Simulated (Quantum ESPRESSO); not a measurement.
**Magnetic state of KMnAs from several starts**

A self-consistent run ends on one state, which hangs on the start. Several orders of KMnAs are started in Quantum ESPRESSO and their energies compared.

Main program and level: Quantum ESPRESSO 7.5; PBEsol; plane waves with GBRV 1.5 PBEsol potentials, no spin-orbit coupling.

### 1. Starting point

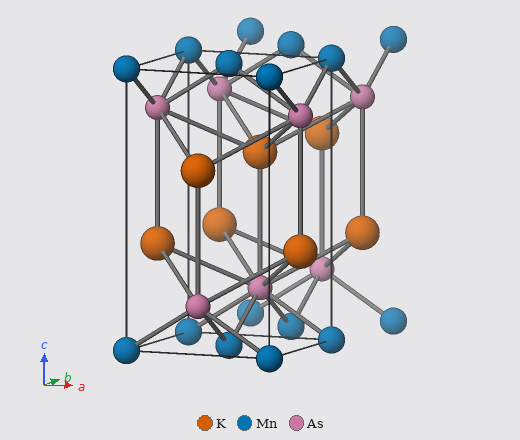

The cell as given, slightly off an axis (potassium orange, manganese blue, arsenic pink). 1×2×1 cells are drawn. Some periodic images of atoms are drawn too.

The cell comes from Materials Project 2023-11-01, a database of computed structures, and need not be the stable phase.

### 2. Run 1, typed as ferro ++

The signs are those of the starting moments on the seeded atoms, the atoms that are given a moment.

File pw.in:

```
&CONTROL
  calculation = 'scf'
  prefix = 'pwscf'
  outdir = './tmp'
  pseudo_dir = './pseudo'
  disk_io = 'nowf'
/
&SYSTEM
  ibrav = 0
  nat = 6
  ntyp = 3
  ecutwfc = 40
  ecutrho = 280
  nbnd = 43
  occupations = 'smearing'
  smearing = 'fd'
  degauss = 0.00734986
  nspin = 2
  starting_magnetization(1) = 0
  starting_magnetization(2) = 0.2333
  starting_magnetization(3) = 0
/
&ELECTRONS
  conv_thr = 1.2d-08
  electron_maxstep = 150
  mixing_beta = 0.3
/
ATOMIC_SPECIES
K      39.0983 k_pbesol_v1.4.uspp.F.UPF
Mn     54.9380 mn_pbesol_v1.5.uspp.F.UPF
As     74.9216 as_pbesol_v1.uspp.F.UPF
CELL_PARAMETERS angstrom
   4.3718670000    0.0000000000    0.0000000000
   0.0000000000    4.3718670000    0.0000000000
   0.0000000000    0.0000000000    7.9746310000
ATOMIC_POSITIONS crystal
K       0.5000000000    0.0000000000    0.6528580000
K       0.0000000000    0.5000000000    0.3471420000
Mn      0.5000000000    0.5000000000    0.0000000000
Mn      0.0000000000    0.0000000000    0.0000000000
As      0.5000000000    0.0000000000    0.1707350000
As      0.0000000000    0.5000000000    0.8292650000
K_POINTS automatic
6 6 6 0 0 0
```

Run with:

```console
$ OMP_NUM_THREADS=1 mpirun -n 4 pw.x -nk 4 -in pw.in > pw.out
```

What it wrote:

```text
Program PWSCF v.7.5 starts

     Message from routine setup:
     using ibrav=0 with symmetry is DISCOURAGED, use correct ibrav instead

     K-points division:     npool     =       4
     Subspace diagonalization in iterative solution of the eigenvalue problem:

     G-vector sticks info
     --------------------
     sticks:   dense  smooth     PW     G-vecs:    dense   smooth      PW
     Sum        1517     869    261                81277    35145    5693

     Using Slab Decomposition

     bravais-lattice index     =            0
     lattice parameter (alat)  =       8.2616  a.u.
     unit-cell volume          =    1028.5871 (a.u.)^3
     number of atoms/cell      =            6
     number of atomic types    =            3
     number of electrons       =        58.00
     number of Kohn-Sham states=           43
     kinetic-energy cutoff     =      40.0000  Ry
     charge density cutoff     =     280.0000  Ry
     scf convergence threshold =      1.2E-08
     mixing beta               =       0.3000
     number of iterations used =            8  plain     mixing
     Exchange-correlation= SLA  PW   PSX  PSC
                           (   1   4  10   8   0   0   0)

     celldm(1)=   8.261631  celldm(2)=   0.000000  celldm(3)=   0.000000
     celldm(4)=   0.000000  celldm(5)=   0.000000  celldm(6)=   0.000000

     crystal axes: (cart. coord. in units of alat)
               a(1) = (   1.000000   0.000000   0.000000 )
               a(2) = (   0.000000   1.000000   0.000000 )
               a(3) = (   0.000000   0.000000   1.824079 )

     reciprocal axes: (cart. coord. in units 2 pi/alat)
               b(1) = (  1.000000  0.000000  0.000000 )
               b(2) = (  0.000000  1.000000  0.000000 )
               b(3) = (  0.000000  0.000000  0.548222 )

     PseudoPot. # 1 for K  read from file:
     k_pbesol_v1.4.uspp.F.UPF
     Pseudo is Ultrasoft + core correction, Zval =  9.0
     Generated by new atomic code, or converted to UPF format
     Using radial grid of  841 points,  6 beta functions with:
                l(1) =   0
                l(2) =   0
                l(3) =   1
                l(4) =   1
                l(5) =   2
                l(6) =   2
     Q(r) pseudized with  6 coefficients,  rinner =    1.500   1.500   1.500
                                                       1.500   1.500

     PseudoPot. # 2 for Mn read from file:
     mn_pbesol_v1.5.uspp.F.UPF
     Pseudo is Ultrasoft + core correction, Zval = 15.0
     Generated by new atomic code, or converted to UPF format
     Using radial grid of  859 points,  6 beta functions with:
                l(1) =   0
                l(2) =   0
                l(3) =   1
                l(4) =   1
                l(5) =   2
                l(6) =   2
     Q(r) pseudized with  8 coefficients,  rinner =    0.950   0.950   0.950
                                                       0.950   0.950

     PseudoPot. # 3 for As read from file:
     as_pbesol_v1.uspp.F.UPF
     Pseudo is Ultrasoft + core correction, Zval =  5.0
     Generated by new atomic code, or converted to UPF format
     Using radial grid of  875 points,  6 beta functions with:
                l(1) =   0
                l(2) =   0
                l(3) =   1
                l(4) =   1
                l(5) =   2
                l(6) =   2
     Q(r) pseudized with  8 coefficients,  rinner =    1.300   1.300   1.300
                                                       1.300   1.300

     atomic species   valence    mass     pseudopotential
     K                 9.00    39.09830     K ( 1.00)
     Mn               15.00    54.93800     Mn( 1.00)
     As                5.00    74.92160     As( 1.00)

     Starting magnetic structure
     atomic species   magnetization
     K               0.000
     Mn              0.233
     As              0.000

     16 Sym. Ops., with inversion, found ( 8 have fractional translation)

   Cartesian axes

     site n.     atom                  positions (alat units)
         1        K      tau(   1) = (   0.5000000   0.0000000   1.1908646  )
         2        K      tau(   2) = (   0.0000000   0.5000000   0.6332144  )
         3        Mn     tau(   3) = (   0.5000000   0.5000000   0.0000000  )
         4        Mn     tau(   4) = (   0.0000000   0.0000000   0.0000000  )
         5        As     tau(   5) = (   0.5000000   0.0000000   0.3114341  )
         6        As     tau(   6) = (   0.0000000   0.5000000   1.5126449  )

     number of k points=    40  Fermi-Dirac smearing, width (Ry)=  0.0073
                       cart. coord. in units 2pi/alat
        k(    1) = (   0.0000000   0.0000000   0.0000000), wk =   0.0046296
        k(    2) = (   0.0000000   0.0000000   0.0913703), wk =   0.0092593
        k(    3) = (   0.0000000   0.0000000   0.1827406), wk =   0.0092593
        k(    4) = (   0.0000000   0.0000000  -0.2741109), wk =   0.0046296
        k(    5) = (   0.0000000   0.1666667   0.0000000), wk =   0.0185185
        [... 35 further k-points ...]

     Dense  grid:    81277 G-vectors     FFT dimensions: (  48,  48,  81)

     Smooth grid:    35145 G-vectors     FFT dimensions: (  36,  36,  64)

     Check: negative core charge=   -0.000018
     Generating pointlists ...
     new r_m :   0.3205 (alat units)  2.6475 (a.u.) for type    1
     new r_m :   0.2430 (alat units)  2.0075 (a.u.) for type    2
     new r_m :   0.2430 (alat units)  2.0075 (a.u.) for type    3

     Initial potential from superposition of free atoms

     starting charge      55.9920, renormalised to      58.0000
     Starting wfcs are   50 randomized atomic wfcs

     Self-consistent Calculation

     iteration #  1     ecut=    40.00 Ry     beta= 0.30
     Davidson diagonalization with overlap
     ethr =  1.00E-02,  avg # of iterations =  6.4

     total energy              =    -611.96620233 Ry
     estimated scf accuracy    <      11.14002000 Ry

     total magnetization       =     4.82 Bohr mag/cell
     absolute magnetization    =     4.98 Bohr mag/cell

     iteration #  2     ecut=    40.00 Ry     beta= 0.30
     Davidson diagonalization with overlap
     ethr =  1.00E-02,  avg # of iterations =  3.5

     total energy              =    -613.36590153 Ry
     estimated scf accuracy    <      35.21814590 Ry

     total magnetization       =     0.80 Bohr mag/cell
     absolute magnetization    =     0.81 Bohr mag/cell

     iteration #  3     ecut=    40.00 Ry     beta= 0.30
     Davidson diagonalization with overlap
     ethr =  1.00E-02,  avg # of iterations =  2.0

     total energy              =    -616.01643131 Ry
     estimated scf accuracy    <       0.43902689 Ry

     total magnetization       =     6.31 Bohr mag/cell
     absolute magnetization    =     6.58 Bohr mag/cell

     [... further iterations left out ...]

     iteration # 12     ecut=    40.00 Ry     beta= 0.30
     Davidson diagonalization with overlap
     ethr =  8.62E-09,  avg # of iterations =  7.0

     negative rho (up, down):  0.000E+00 3.260E-04

     total energy              =    -616.04337376 Ry
     estimated scf accuracy    <       0.00000410 Ry

     total magnetization       =     8.18 Bohr mag/cell
     absolute magnetization    =     8.48 Bohr mag/cell

     iteration # 13     ecut=    40.00 Ry     beta= 0.30
     Davidson diagonalization with overlap
     ethr =  7.06E-09,  avg # of iterations =  2.7

     negative rho (up, down):  0.000E+00 3.273E-04

     total energy              =    -616.04337520 Ry
     estimated scf accuracy    <       0.00000046 Ry

     total magnetization       =     8.17 Bohr mag/cell
     absolute magnetization    =     8.48 Bohr mag/cell

     iteration # 14     ecut=    40.00 Ry     beta= 0.30
     Davidson diagonalization with overlap
     ethr =  7.86E-10,  avg # of iterations =  6.2

     negative rho (up, down):  0.000E+00 3.275E-04

     total energy              =    -616.04337552 Ry
     estimated scf accuracy    <       0.00000006 Ry

     total magnetization       =     8.17 Bohr mag/cell
     absolute magnetization    =     8.48 Bohr mag/cell

     iteration # 15     ecut=    40.00 Ry     beta= 0.30
     Davidson diagonalization with overlap
     ethr =  1.08E-10,  avg # of iterations =  5.3

     negative rho (up, down):  0.000E+00 3.277E-04

     Magnetic moment per site  (integrated on atomic sphere of radius R)
     atom   1 (R=0.320)  charge=  8.0681  magn=  0.0407
     atom   2 (R=0.320)  charge=  8.0681  magn=  0.0407
     atom   3 (R=0.243)  charge= 13.2725  magn=  3.6458
     atom   4 (R=0.243)  charge= 13.2725  magn=  3.6458
     atom   5 (R=0.243)  charge=  3.0036  magn= -0.0480
     atom   6 (R=0.243)  charge=  3.0036  magn= -0.0480

     End of self-consistent calculation

     [... lines left out ...]
     the Fermi energy is     7.1457 ev

!    total energy              =    -616.04337557 Ry
     estimated scf accuracy    <       0.00000001 Ry
     smearing contrib. (-TS)   =      -0.00974806 Ry
     internal energy E=F+TS    =    -616.03362751 Ry

     The total energy is F=E-TS. E is the sum of the following terms:
     one-electron contribution =    -469.33646756 Ry
     hartree contribution      =     249.60617182 Ry
     xc contribution           =    -133.25107410 Ry
     ewald contribution        =    -263.05225768 Ry

     total magnetization       =     8.17 Bohr mag/cell
     absolute magnetization    =     8.48 Bohr mag/cell

     convergence has been achieved in  15 iterations

=------------------------------------------------------------------------------=
   JOB DONE.
=------------------------------------------------------------------------------=
```

It took 1.8 min on 4 MPI ranks of Arm Neoverse V2, shared host; peak memory 0.85 GiB; 7.4 min of CPU time.

Spin moment in the atom's sphere by atom:

| atom | spin moment in the atom's sphere (μB) |
| --- | --- |
| K1 | 0.04 |
| K2 | 0.04 |
| Mn3 | 3.65 |
| Mn4 | 3.65 |
| As5 | -0.05 |
| As6 | -0.05 |

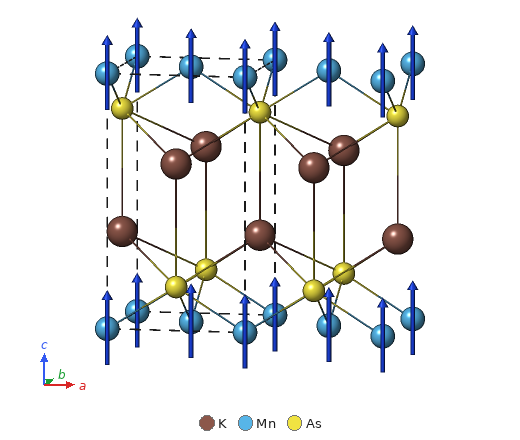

Spin moment in the atom's sphere as arrows, the longest 3.65 μB. Up and down stand for the sign. Arrows give size and sign along the axis of quantisation, drawn up and down the page. 2×1×1 cells are drawn. Some periodic images of atoms are drawn too.

Numbers from this step:

```
smearing term TS       : 0.1326 eV
magnetization          : 8.175 μB
absolute magnetization : 8.48 μB
final state            : ferromagnetic
```

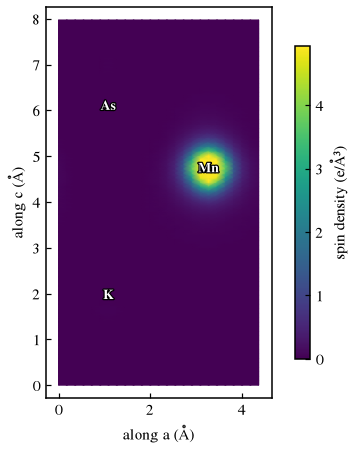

Spin density in the ac plane at fractional y = 0.000, with atoms of K and Mn and As within 0.2 Å of it. The map starts off the cell's origin, so that atoms lie inside it.

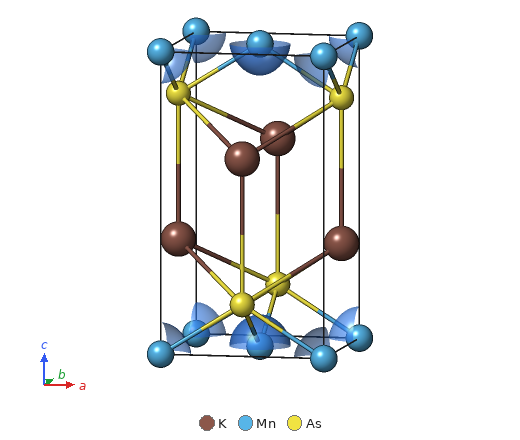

Surface of spin density = 0.37 e/Å³, which holds about 70 % of the integral of its size.

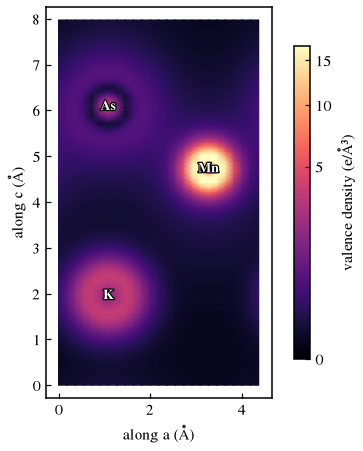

Valence density in the ac plane at fractional y = 0.000, with atoms of K and Mn and As within 0.2 Å of it. It is the smooth field of the valence electrons, not physical close to the nuclei. The map starts off the cell's origin, so that atoms lie inside it. The colour scale is stretched toward low values.

[end of part 1 of 3]

[Logs and program files are shortened in this print: banners, set-up blocks, solver, clock and traceback lines can be left out without a mark of their own.]

[Logs are printed without paths, hosts, clocks, repeated set-up lines and the standing remarks that a program may print on its own settings, such as how far it seeks lower states.]

[Hosts, paths, dates, database ids (printed as entryN), source tags and the programs' standing remarks are cut or masked in the printed files.]

[Where a cell is said to come from a database of computed structures, the database is the Materials Project.]
